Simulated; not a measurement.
**A series of single points on TiO₂**

System: TiO₂ (3 atoms in the cell).
Method: Kohn-Sham DFT of a periodic cell, LDA, built-in PAW, no spin polarisation.

The 6 runs differ only in the geometry, by an even scaling of the cell at fixed fractional positions. The structure derives from a Materials Project entry.

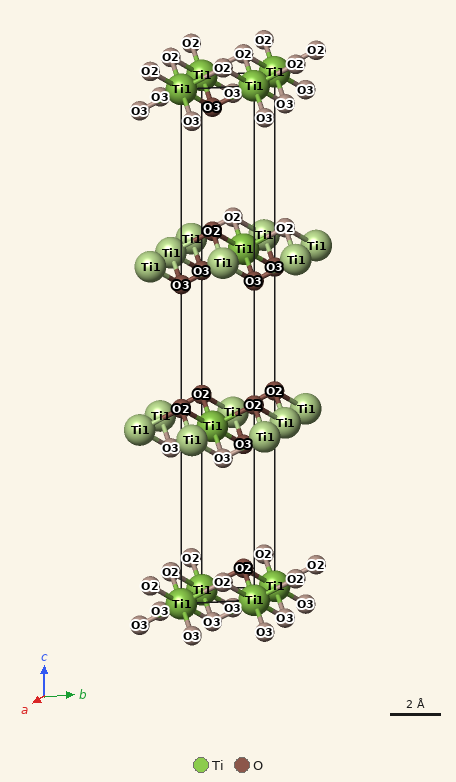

Figure 1. The structure of run 4 (ball-and-stick view of the cell 3 times as large as that of the calculation, set on its symmetry axes, seen slightly off an axis; neighbours outside the cell are drawn fainter; atoms are numbered from 1 in the order of the input).

**Input of run 4**
```yaml
crystal:
  lattice:
    - [1.5072475912, 0.8702098024, 7.0277811357]
    - [-1.5072475912, 0.8702098024, 7.0277811357]
    - [0.0, -1.740419605, 7.0277811357]
  atoms:
    - { symbol: Ti, position: [0.0, 0.0, 0.0] }
    - { symbol: O, position: [0.379533, 0.379533, 0.379533] }
    - { symbol: O, position: [0.620467, 0.620467, 0.620467] }
hamiltonian:
  xc: lda
  pseudopotentials: { kind: paw }
kpoints:
  mp_grid: { grid: [10, 10, 10] }
scf:
  occupations: { method: fermi_dirac, width: 0.05 }
output:
  forces: true
  stress: true
  eigenvalues: true
```

Command:
```bash
dft run input.yaml --threads 2 --pin off --max-ram 5632MiB --backend cpu --events-out ev --progress --plain --runs-dir out
```

Lattice vectors (Å) and fractional positions of run 4:
```
   1.507248    0.870210    7.027781
  -1.507248    0.870210    7.027781
   0.000000   -1.740420    7.027781
Ti  0.000000  0.000000  0.000000
O   0.379533  0.379533  0.379533
O   0.620467  0.620467  0.620467
```

Run 5 differs from it as follows:
```diff
-    - [1.5072475912, 0.8702098024, 7.0277811357]
-    - [-1.5072475912, 0.8702098024, 7.0277811357]
-    - [0.0, -1.740419605, 7.0277811357]
+    - [1.5170351874, 0.8758606738, 7.0734173569]
+    - [-1.5170351874, 0.8758606738, 7.0734173569]
+    - [0.0, -1.7517213477, 7.0734173569]
```

**Results, with one run withheld**

| run | volume per atom (Å³) | free energy per atom, from the lowest run given (meV) | pressure (GPa) | gap on the mesh (eV) |
| --- | --- | --- | --- | --- |
| 1 | 16.990 | 0.00 | 0.42 | 2.81 |
| 2 | 17.713 | 11.24 | −5.20 | 2.68 |
| 3 | 18.074 | 25.73 | −7.58 | 2.62 |
| 4 | 18.436 | 45.26 | −9.71 | 2.56 |
| 5 | 18.797 | ? | ? | ? |
| 6 | 19.159 | 97.51 | −13.30 | 2.44 |

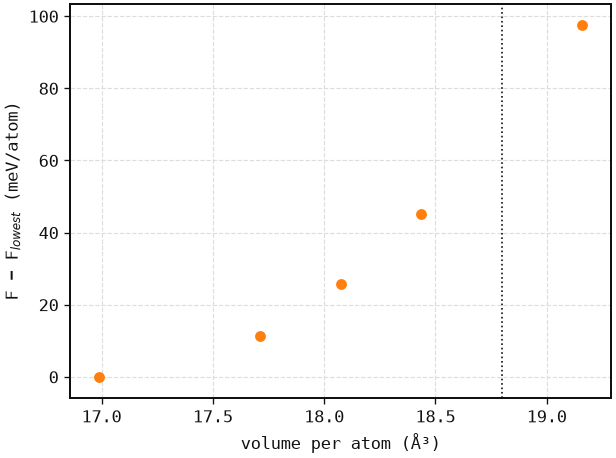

Figure 2. Free energy per atom of the runs given; the dotted line marks run 5.

Estimate the energy of run 5 from the others.

A cubic polynomial in V^(−2/3) (the Birch–Murnaghan form), fitted to the 5 runs given, misses them by at most 0.03 meV per atom. With x = V^(−2/3) − 0.14533 Å⁻², it reads F = 24.56 − 8634.1 x + 7.5261e+05 x² + 7.3083e+05 x³ (meV per atom). At run 5 it gives 69.33 meV per atom, and the run itself gives 69.35. The slope of the fit gives a pressure −dF/dV of −11.61 GPa there, and the run prints −11.61 GPa. The fit has its minimum at 17.039 Å³ per atom, where V d²F/dV² gives 146 GPa. Cell shape and fractional positions are held, so this is the stiffness under even scaling; the relaxed bulk modulus wasn't computed and can be far lower in a crystal of layers, chains or molecules like this one. The gap on the mesh goes, without turning, from 2.81 eV in run 1 to 2.44 eV in run 6; run 5 has 2.50 eV. These are gaps of this functional on this mesh, which can miss the band edges; they aren't the measured gap.

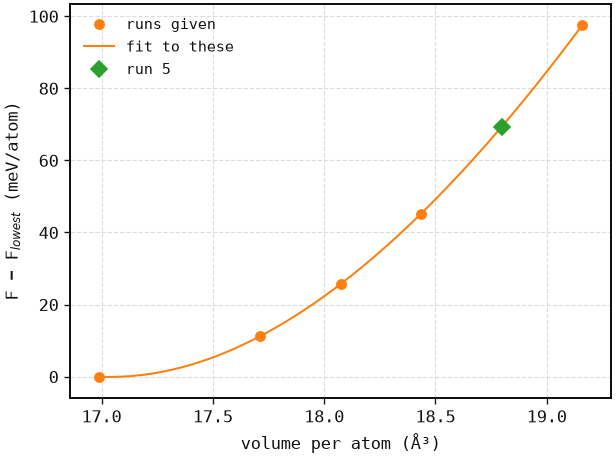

Figure 3. The fit and the withheld run.

**Output, shortened to warnings, some set-up lines, iterations and results (run 5)**
```
Basis set: ecut = 420 eV, 1097 PW (Γ), FFT grids on a1−a3, a2−a3, a3
Symmetry: 12 space group operations
k-points: 116 of 1000
Initial density: superposition of atomic densities (neutral atoms: chi_scale 0, normalization atom), corrected by the library's trained network
[...]
SCF iter   1: F=—  HF=-3564.479498 eV  |F-HF|=—  |Δ(HF+E_count)|=         —  Δρ=1.68e-2  dr2=1.61e-1  ethr=1.77e-3  ⟨swp⟩=6.1  Hψ=10037  notcnv=0
SCF iter   2: F=—  HF=-3564.526079 eV  |F-HF|=—  |Δ(HF+E_count)|=   4.66e-2  Δρ=2.67e-2  dr2=4.29e-1  ethr=6.72e-4  ⟨swp⟩=2.2  Hψ=4108  notcnv=0  recentre
SCF iter   3: F=—  HF=-3564.452113 eV  |F-HF|=—  |Δ(HF+E_count)|=   7.40e-2  Δρ=4.14e-3  dr2=7.36e-3  ethr=6.72e-4  ⟨swp⟩=2.0  Hψ=3164  notcnv=0
SCF iter   4: F=—  HF=-3564.450613 eV  |F-HF|=—  |Δ(HF+E_count)|=   1.50e-3  Δρ=8.02e-4  dr2=1.75e-4  ethr=3.06e-5  ⟨swp⟩=2.6  Hψ=3734  notcnv=0
SCF iter   5: F=—  HF=-3564.450577 eV  |F-HF|=—  |Δ(HF+E_count)|=   3.60e-5  Δρ=3.57e-4  dr2=5.92e-5  ethr=7.30e-7  ⟨swp⟩=2.3  Hψ=3497  notcnv=0
SCF iter   6: F=—  HF=-3564.450562 eV  |F-HF|=—  |Δ(HF+E_count)|=   1.56e-5  Δρ=6.99e-5  dr2=2.31e-6  ethr=2.47e-7  ⟨swp⟩=3.0  Hψ=3506  notcnv=0
SCF iter   7: F=-3564.450561 eV  HF=-3564.450561 eV  |F-HF|=3.08e-8  |Δ(HF+E_count)|=   5.19e-7  Δρ=8.35e-6  dr2=3.91e-8  ethr=4.17e-10  ⟨swp⟩=4.6  Hψ=10354  notcnv=0
SCF 1 converged in 7 iterations: F = -3564.450561 eV  dr2 = 3.91e-8
SCF converged after 7 iterations
Free energy (F): -3564.450561 eV
Harris-Foulkes:  -3564.450561 eV  (|F-HF|=3.08e-8)
Internal energy: -3564.450561 eV  (E = F + TS)
E sigma→0 (E₀):  -3564.450561 eV
Fermi energy:    1.985160 eV
--- Per-component energies (eV) ---
  E_band       = -378.131002
  E_kinetic    = 615.462478
  E_local      = -4084.470178  (includes V_loc(G=0)·N_el)
  E_nonlocal   = 105.781953
  E_hartree    = 1766.002115
  E_xc         = -241.062661
  E_vxc        = -307.311071  (∫ρ·V_xc dr)
  E_paw        = -1289.428458  (= ΣΔE_a)
  E_vpaw       = -239.609042  (= ΣTr[D̂ρ^β])
  E_aug_tail   = 0.005110  (compensation charges beyond the density's cutoff)
  E_ewald      = -437.260714
  E_core_change = 0.519793  (= ΣΔE_core)
  E_smearing   = -0.000000  (= −TS)
  E_closure    = 0.000000  (closes the sum)
  Σ components = -3564.450561   (vs F -3564.450561, Δ=0.00e0)
--- Forces (eV/Å), atoms counted from 1 ---
  atom   1  Ti     0.00000000     0.00000000    -0.00000000
  atom   2  O     -0.00000000     0.00000000    -1.32893128
  atom   3  O      0.00000000    -0.00000000     1.32893128
  max |Σ_I F_I| component: 5.58e-31 eV/Å
--- Stress (GPa, compression-positive) ---
      -13.690604       0.000000       0.000000
        0.000000     -13.690604      -0.000000
        0.000000      -0.000000      -7.436016
  P = ⅓ Tr σ = -11.6057 GPa (-116.057 kbar)
```
